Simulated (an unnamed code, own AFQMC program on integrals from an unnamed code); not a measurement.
# VC2NH7 (quartet): AFQMC on the coupled-cluster ladder as a fragment species, def2-SVP

How near does AFQMC come to the top of the ladder for VC2NH7 (quartet)?

Computed with the unnamed code, Gaussian basis, and an in-house AFQMC program on its integrals; all values are calculated. Level: def2-SVP, frozen cores.

To be run: PBE (unrestricted); CCSD(T) on UHF; r2SCAN (unrestricted); PBE0 (unrestricted); B3LYP (unrestricted); wB97M-V (unrestricted); B2PLYP (unrestricted); Phaseless AFQMC, CISD trial on UHF.

1 further run of the same task is left out (it didn't finish).

## 1. What is computed

The geometry is a PBE0/def2-SVP stationary point (not a proven minimum).

11 atoms, charge 0, spin multiplicity 4.

Atoms are counted from 1 here; the program's logs count them from 0.

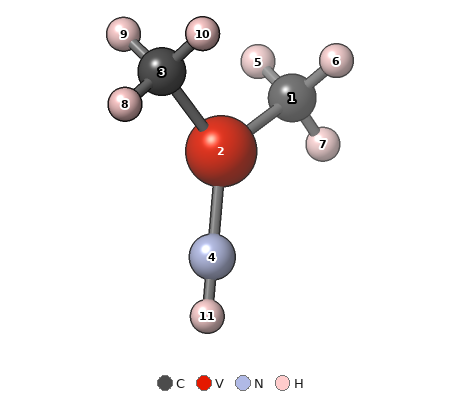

The structure; carbon dark grey, vanadium red, nitrogen light blue, hydrogen pink; atoms are numbered from 1 in the order of the file.

## 2. PBE (unrestricted)

The input, in.yaml:

```yaml
crystal:
  periodic: [false, false, false]
  atoms:
    - {symbol: C, position_ang: [-1.702286, 0.646634, -0.046728]}
    - {symbol: V, position_ang: [-0.024097, -0.504245, -0.116555]}
    - {symbol: C, position_ang: [1.333323, 0.061066, 1.291955]}
    - {symbol: N, position_ang: [0.231508, -1.864147, -1.294041]}
    - {symbol: H, position_ang: [-2.211110, 0.557366, 0.929953]}
    - {symbol: H, position_ang: [-1.465086, 1.709881, -0.231758]}
    - {symbol: H, position_ang: [-2.389254, 0.294346, -0.838165]}
    - {symbol: H, position_ang: [2.217253, -0.595707, 1.195035]}
    - {symbol: H, position_ang: [0.922538, -0.044768, 2.312049]}
    - {symbol: H, position_ang: [1.653349, 1.107752, 1.141653]}
    - {symbol: H, position_ang: [0.375364, -2.627479, -1.955998]}
basis:
  gaussian: {orbitals: def2-SVP}
magnetization: {spin_polarized: true, initial_magnetization: 3}
hamiltonian: {xc: {name: PBE}}
output: {orbitals: {seedname: orbitals}}
```

Started as:

```sh
$ dft run in.yaml --threads 1 --pin off --events-out ev --progress --plain --max-ram 8192MiB --backend cpu
```

What it wrote:

```text
Functional definition: PBE
  name "PBE"
  cite "Perdew, Burke & Ernzerhof, Phys. Rev. Lett. 77, 3865 (1996) doi:10.1103/PhysRevLett.77.3865"
  parent pbe
  parameter kappa = 0.804
  parameter beta = 0.06672455060314922
  exchange = pbe_x(kappa = kappa, mu = beta*pi^2/3)
  correlation = pbe_c(beta = beta)
1276 factors; their error is unknown
mean field evaluation 1: about -29329.8238 eV, gradient 5.7e1 eV
mean field evaluation 2: about -29273.7914 eV, gradient 1.2e2 eV
mean field evaluation 4: about -29319.4667 eV, gradient 8.0e1 eV
mean field evaluation 8: about -29346.0721 eV, gradient 2.4e-1 eV
mean field evaluation 16: about -29341.5548 eV, gradient 2.2e1 eV
mean field evaluation 32: about -29339.3729 eV, gradient 2.5e1 eV
mean field evaluation 64: about -29344.3350 eV, gradient 2.4e0 eV
mean field -29346.07265557 eV, -1078.4482786098 hartree, gradient 1.8e-5 eV, S^2 3.759167; 10 other end points of the search recorded, 0 dependent functions left out
reference -29346.07274063 eV, -1078.4482817357 hartree; 26, 23 occupied and 82, 85 virtual orbitals, 1276 factors
Total energy: -29346.07274063 eV, -1078.4482817357 hartree
```

It took 22 s on 1 thread of AMD EPYC 7R13 (Zen 3), shared host; peak memory 2.6 GiB.

From the report: ⟨S²⟩ of the determinant 3.759 (pure quartet: 3.75).

## 3. CCSD(T) on UHF

Changes to in.yaml since step 2:

```diff
@@ -17,3 +17,2 @@
 magnetization: {spin_polarized: true, initial_magnetization: 3}
-hamiltonian: {xc: {name: PBE}}
-output: {orbitals: {seedname: orbitals}}
+correlation: {method: ccsd_t, electrons: outside_noble_gas, hamiltonian_folder: ham}
```

Started as:

```sh
$ dft run in.yaml --threads 1 --pin off --events-out ev --progress --plain --max-ram 24576MiB --backend cuda --devices 0, --max-vram 18GiB
```

What it wrote, shortened:

```text
Functional definition: HF
  name "HF"
  cite "Fock, Z. Phys. 61, 126 (1930) doi:10.1007/BF01340294"
  parent pbe
[...]
1153 factors; integrals over basis functions are off by at most 1.1e-3 eV
[...]
mean field -29302.01289721 eV, -1076.8291123546 hartree, gradient 9.0e-6 eV, S^2 3.797438; 24 other end points of the search recorded, 0 dependent functions left out
determinant -29302.01289721 eV, -1076.8291123546 hartree, with singles and doubles -29318.17550777 eV, -1077.4230773376 hartree
determinant -29301.94459981 eV, -1076.8266024718 hartree, with singles and doubles -29317.99613549 eV, -1077.4164855276 hartree
determinant -29301.84172111 eV, -1076.8228217490 hartree, with singles and doubles -29317.67911321 eV, -1077.4048351738 hartree
determinant -29301.78358323 eV, -1076.8206852214 hartree, with singles and doubles -29317.64639777 eV, -1077.4036329037 hartree
[...]
determinant -29302.01289721 eV, -1076.8291123546 hartree, with singles and doubles -29318.20180509 eV, -1077.4240437461 hartree
determinant -29301.94459981 eV, -1076.8266024718 hartree, with singles and doubles -29318.01008492 eV, -1077.4169981597 hartree
determinant -29301.84172111 eV, -1076.8228217490 hartree, with singles and doubles -29317.68922316 eV, -1077.4052067078 hartree
determinant -29301.78358323 eV, -1076.8206852214 hartree, with singles and doubles -29317.66048260 eV, -1077.4041505115 hartree
12 core orbitals not correlated: weight in the atoms' cores, before any rotation towards them, 0.998 or more for the frozen orbitals, at most 0.001 for the correlated occupied ones
reference -29302.01289721 eV, -1076.8291123546 hartree; 14, 11 occupied and 82, 85 virtual orbitals, 1153 factors
second order -14.44038283 eV of doubles, -0.00000000 eV of singles
cycle   1  -16.18891343 eV  change   -5.6e-6 eV  update   3.2e-6
perturbative correction -0.64905231 eV, -0.0238522325 hartree
Total energy: -29318.85086295 eV, -1077.4478961825 hartree
```

Run time: 61 s. Hardware: 1 × NVIDIA H100 80GB HBM3 with 1 thread of AMD EPYC 7R13 (Zen 3), shared host; peak host memory 2.6 GiB.

From the report: ⟨S²⟩ of the determinant 3.797 (pure quartet: 3.75); correlation -16.8380 eV; T1 0.037; largest double amplitude 0.05.

This run also writes the integrals to the folder ham.

## 4. r2SCAN (unrestricted)

Changes to in.yaml since step 3:

```diff
@@ -17,2 +17,2 @@
 magnetization: {spin_polarized: true, initial_magnetization: 3}
-correlation: {method: ccsd_t, electrons: outside_noble_gas, hamiltonian_folder: ham}
+hamiltonian: {xc: {name: r2SCAN}}
```

Started as:

```sh
$ dft run in.yaml --threads 1 --pin off --events-out ev --progress --plain --max-ram 8192MiB --backend cpu
```

What it wrote, shortened:

```text
Functional definition: r2SCAN
  name "r2SCAN"
  cite "Furness, Kaplan, Ning, Perdew & Sun, J. Phys. Chem. Lett. 11, 8208 (2020) doi:10.1021/acs.jpclett.0c02405"
  cite "Furness, Kaplan, Ning, Perdew & Sun, J. Phys. Chem. Lett. 11, 9248 (2020) doi:10.1021/acs.jpclett.0c03077"
  parent r2scan
[...]
1276 factors; their error is unknown
[...]
mean field -29354.26422905 eV, -1078.7493133827 hartree, gradient 1.8e-5 eV, S^2 3.763214; 8 other end points of the search recorded, 0 dependent functions left out
reference -29354.26425684 eV, -1078.7493144039 hartree; 26, 23 occupied and 82, 85 virtual orbitals, 1276 factors
Total energy: -29354.26425684 eV, -1078.7493144039 hartree
```

Wall time 42 s (1 thread of AMD EPYC 7R13 (Zen 3), shared host); peak memory 2.6 GiB.

From the report: ⟨S²⟩ of the determinant 3.763 (pure quartet: 3.75).

## 5. PBE0 (unrestricted)

Changes to in.yaml since step 4:

```diff
@@ -17,2 +17,3 @@
 magnetization: {spin_polarized: true, initial_magnetization: 3}
-hamiltonian: {xc: {name: r2SCAN}}
+hamiltonian: {xc: {name: PBE0}}
+output: {orbitals: {seedname: orbitals}}
```

The command is unchanged.

What it wrote, shortened:

```text
Functional definition: PBE0
  name "PBE0"
  cite "Adamo & Barone, J. Chem. Phys. 110, 6158 (1999) doi:10.1063/1.478522"
  cite "Perdew, Burke & Ernzerhof, Phys. Rev. Lett. 77, 3865 (1996) doi:10.1103/PhysRevLett.77.3865"
  parent pbe
[...]
1153 factors; integrals over basis functions are off by at most 1.1e-3 eV
[...]
mean field -29346.67869462 eV, -1078.4705501338 hartree, gradient 1.5e-5 eV, S^2 3.763091; 6 other end points of the search recorded, 0 dependent functions left out
reference -29346.67874297 eV, -1078.4705519109 hartree; 26, 23 occupied and 82, 85 virtual orbitals, 1153 factors
Total energy: -29346.67874297 eV, -1078.4705519109 hartree
```

Run time: 21 s. Hardware: 1 thread of AMD EPYC 7R13 (Zen 3), shared host; peak memory 2.6 GiB.

From the report: ⟨S²⟩ of the determinant 3.763 (pure quartet: 3.75).

## 6. B3LYP (unrestricted)

Changes to in.yaml since step 5:

```diff
@@ -17,3 +17,2 @@
 magnetization: {spin_polarized: true, initial_magnetization: 3}
-hamiltonian: {xc: {name: PBE0}}
-output: {orbitals: {seedname: orbitals}}
+hamiltonian: {xc: {name: B3LYP}}
```

Launched as before.

What it wrote, shortened:

```text
Functional definition: B3LYP
  name "B3LYP"
  cite "Stephens, Devlin, Chabalowski & Frisch, J. Phys. Chem. 98, 11623 (1994) doi:10.1021/j100096a001"
  cite "Becke, Phys. Rev. A 38, 3098 (1988) doi:10.1103/PhysRevA.38.3098"
  cite "Lee, Yang & Parr, Phys. Rev. B 37, 785 (1988) doi:10.1103/PhysRevB.37.785"
  cite "Vosko, Wilk & Nusair, Can. J. Phys. 58, 1200 (1980) doi:10.1139/p80-159"
[...]
1153 factors; integrals over basis functions are off by at most 1.1e-3 eV
[...]
mean field -29357.59665395 eV, -1078.8717777389 hartree, gradient 1.2e-5 eV, S^2 3.758329; 6 other end points of the search recorded, 0 dependent functions left out
reference -29357.59695711 eV, -1078.8717888799 hartree; 26, 23 occupied and 82, 85 virtual orbitals, 1153 factors
Total energy: -29357.59695711 eV, -1078.8717888799 hartree
```

It took 18 s on 1 thread of AMD EPYC 7R13 (Zen 3), shared host; peak memory 2.6 GiB.

From the report: ⟨S²⟩ of the determinant 3.758 (pure quartet: 3.75).

## 7. wB97M-V (unrestricted)

Changes to in.yaml since step 6:

```diff
@@ -17,2 +17,3 @@
 magnetization: {spin_polarized: true, initial_magnetization: 3}
-hamiltonian: {xc: {name: B3LYP}}
+hamiltonian: {xc: {name: wB97M-V}}
+output: {orbitals: {seedname: orbitals}}
```

Same command.

What it wrote, shortened:

```text
Functional definition: wB97M-V
  name "wB97M-V"
  cite "Mardirossian & Head-Gordon, J. Chem. Phys. 144, 214110 (2016) doi:10.1063/1.4952647"
  cite "Becke, J. Chem. Phys. 107, 8554 (1997) doi:10.1063/1.475007"
  cite "Vydrov & Van Voorhis, J. Chem. Phys. 133, 244103 (2010) doi:10.1063/1.3521275"
  # Of w^i u^j: cxij and so on, Table III.
[...]
  gx(w, u) = 1 - cx + cx01*u + cx10*w
  gss(w, u) = css00 + css04*u^4 + css10*w + css20*w^2 + css43*w^4*u^3
  gos(w, u) = cos00 + cos10*w + (cos20 + cos21*u)*w^2 + (cos60 + cos61*u)*w^6
[...]
      + integral(e_c_pw_mod_opposite_spin*gos(b97_w_opposite, b97_u_opposite)) + vv10(b, c)
1153 factors; integrals over basis functions are off by at most 1.1e-3 eV
288 factors; integrals over basis functions are off by at most 3.8e-5 eV
[...]
mean field -29352.58334127 eV, -1078.6875418960 hartree, gradient 1.1e-5 eV, S^2 3.761358; 6 other end points of the search recorded, 0 dependent functions left out
reference -29352.58341461 eV, -1078.6875445914 hartree; 26, 23 occupied and 82, 85 virtual orbitals, 1153 factors
Total energy: -29352.58341461 eV, -1078.6875445914 hartree
```

It took 85 s on 1 thread of AMD EPYC 7R13 (Zen 3), shared host; peak memory 2.6 GiB.

From the report: ⟨S²⟩ of the determinant 3.761 (pure quartet: 3.75).

## 8. B2PLYP (unrestricted)

Changes to in.yaml since step 7:

```diff
@@ -17,3 +17,3 @@
 magnetization: {spin_polarized: true, initial_magnetization: 3}
-hamiltonian: {xc: {name: wB97M-V}}
-output: {orbitals: {seedname: orbitals}}
+hamiltonian: {xc: {name: B2PLYP}}
+correlation: {electrons: outside_noble_gas}
```

Same command.

What it wrote, shortened:

```text
Functional definition: B2PLYP
  name "B2PLYP"
  cite "Grimme, J. Chem. Phys. 124, 034108 (2006) doi:10.1063/1.2148954"
  cite "Becke, Phys. Rev. A 38, 3098 (1988) doi:10.1103/PhysRevA.38.3098"
  cite "Lee, Yang & Parr, Phys. Rev. B 37, 785 (1988) doi:10.1103/PhysRevB.37.785"
[...]
1153 factors; integrals over basis functions are off by at most 1.1e-3 eV
[...]
mean field -29339.73195678 eV, -1078.2152622271 hartree, gradient 2.4e-6 eV, S^2 3.773978; 6 other end points of the search recorded, 0 dependent functions left out
12 core orbitals not correlated: weight in the atoms' cores, before any rotation towards them, 0.998 or more for the frozen orbitals, at most 0.001 for the correlated occupied ones
reference -29339.73213396 eV, -1078.2152687383 hartree; 14, 11 occupied and 82, 85 virtual orbitals, 1153 factors
second order -18.99038827 eV of doubles, -0.00000000 eV of singles
Total energy: -29344.85953879 eV, -1078.4036973904 hartree
```

Wall time 36 s (1 thread of AMD EPYC 7R13 (Zen 3), shared host); peak memory 2.6 GiB.

From the report: ⟨S²⟩ of the determinant 3.774 (pure quartet: 3.75).

## 9. Phaseless AFQMC, CISD trial on UHF

It reads the integrals that the CCSD(T) run on this determinant wrote.

Started as:

```sh
$ afqmc ham --method phaseless --trial cisd --walkers 1300 --populations 20 --least-time 60 --time-step 0.005 --steps-per-block 50 --equilibration-blocks 40 --max-blocks 4000 --target-error 0.0003 --factor-cut 1e-05 --start spin_pure --seed 6811 --release-times 0.2,0.4,0.6 --release-step 0.02 --release-every 5 --taylor-order 6
```

What it wrote:

```text
orbitals 96  electrons 14 11  factors 855 of 1153
reference energy -1076.82911235 Eh
CCSD correlation -0.59493201 Eh in 22 cycles, weight of the determinant in the CISD state 0.7454
energy of the start -1077.418995 Eh
 block  time / (1/Eh)  mean weight  energy / Eh
     1     0.250  1.0008  -1077.400811
     2     0.500  1.0002  -1077.412797
     3     0.750  1.0009  -1077.424562
     4     1.000  0.9994  -1077.430848
     5     1.250  1.0000  -1077.437805
     6     1.500  1.0003  -1077.439541
     7     1.750  1.0002  -1077.446325
     8     2.000  0.9994  -1077.442732
     9     2.250  0.9999  -1077.446428
    10     2.500  1.0004  -1077.446528
    13     3.250  1.0005  -1077.449617
    16     4.000  1.0005  -1077.446489
    19     4.750  1.0000  -1077.449005
    22     5.500  0.9996  -1077.449911
    25     6.250  0.9994  -1077.454213
    28     7.000  0.9997  -1077.450224
    31     7.750  0.9993  -1077.450759
    34     8.500  1.0011  -1077.453462
    37     9.250  1.0002  -1077.452432
    40    10.000  1.0002  -1077.457519
    43    10.750  1.0002  -1077.449357
    46    11.500  0.9990  -1077.451955
    49    12.250  0.9998  -1077.454895
    52    13.000  0.9998  -1077.449625
    55    13.750  0.9996  -1077.447662
    58    14.500  0.9986  -1077.452680
    61    15.250  1.0001  -1077.452980
    64    16.000  1.0004  -1077.453569
    67    16.750  1.0003  -1077.450108
    70    17.500  1.0000  -1077.455235
    73    18.250  1.0002  -1077.454538
    76    19.000  1.0006  -1077.450820
    79    19.750  1.0006  -1077.450424
    82    20.500  0.9992  -1077.446158
    85    21.250  1.0004  -1077.453890
    88    22.000  1.0000  -1077.455283
    91    22.750  0.9986  -1077.454274
    94    23.500  0.9993  -1077.453201
    97    24.250  0.9997  -1077.454712
   100    25.000  0.9991  -1077.453963
   103    25.750  1.0001  -1077.452253
   106    26.500  1.0003  -1077.446626
   109    27.250  0.9993  -1077.450013
   112    28.000  0.9985  -1077.449298
   115    28.750  0.9983  -1077.450630
   118    29.500  1.0000  -1077.453251
   121    30.250  0.9993  -1077.455131
   124    31.000  1.0005  -1077.450981
   127    31.750  1.0002  -1077.452245
   130    32.500  0.9993  -1077.455173
   133    33.250  0.9998  -1077.442978
   136    34.000  0.9998  -1077.447388
   139    34.750  1.0003  -1077.447034
   142    35.500  0.9997  -1077.442683
   145    36.250  1.0005  -1077.445729
error from the spread of 20 populations
released: time / (1/Eh)  energy / Eh  error  mean overlap
  0.20  -1077.452959  0.000687  0.9970
  0.40  -1077.452527  0.000856  0.9999
  0.60  -1077.454239  0.000533  0.9932
energy -1077.450807 +/- 0.000502 Eh
```

Energy -29318.9301 ± 0.0136 eV. Caveats: constraint bias not in the error; error above the target.

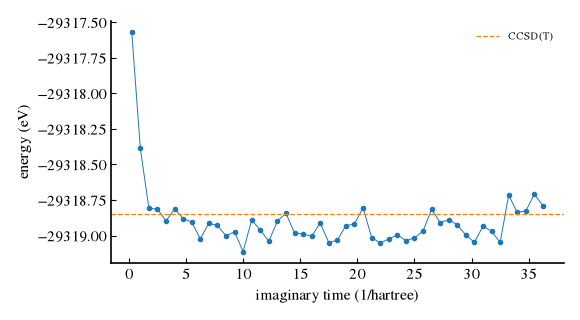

Block energies along the walk.

## 10. AFQMC on the ladder

On the UHF determinant, counted from CCSD(T) (a yardstick, not exact):

| level | energy (eV) | from CCSD(T) (kcal/mol) | statistical error (kcal/mol) |
| --- | --- | --- | --- |
| HF | -29302.0129 | +388.29 |  |
| MP2 | -29316.4533 | +55.29 |  |
| CCSD | -29318.2018 | +14.97 |  |
| CCSD(T) | -29318.8509 | 0.00 |  |
| Phaseless AFQMC, CISD trial, step 0.005, 1300 walkers | -29318.9301 | -1.83 | 0.31 |

The functionals' totals stand on their own zeros and serve differences with other points: PBE -29346.073 eV; r2SCAN -29354.264 eV; PBE0 -29346.679 eV; B3LYP -29357.597 eV; wB97M-V -29352.583 eV; B2PLYP -29344.860 eV.

## 11. Outcome

| quantity | value |
| --- | --- |
| Phaseless AFQMC, CISD trial on UHF from CCSD(T) | -1.83 ± 0.31 kcal/mol |

What this shows: On UHF the phaseless walk with the CISD trial lies -1.83 kcal/mol from CCSD(T), 6 times its error bar. Error bars are statistical and leave out the constraint, the time step and what remains of the start.
